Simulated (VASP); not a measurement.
# The band structure of Au

Gold (Au) in the cubic space group Fm3̄m, with a = 4.122 Å. The plot shows bands taken from a rev-vdW-DF2 calculation with spin–orbit coupling by VASP (9 × 9 × 9 k-points). Zero is the Fermi level.

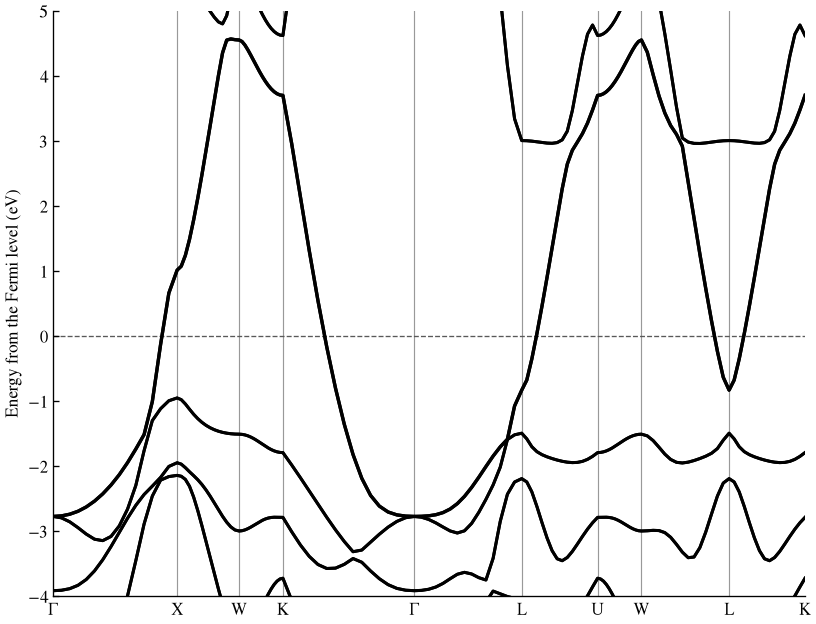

There is no gap: one band passes through the Fermi level on the path, each holding both spins. It runs from −2.77 eV at Γ to 4.57 eV between W and X (about 13 % of the way from W).

The run (VASP, SCF and bands, rev-vdW-DF2, spin-orbit, Au, 1 atom, k-mesh 9×9×9, cutoff 400 eV) took 25 s on 2 MPI ranks of Intel Xeon 6975P-C (Granite Rapids), shared host.
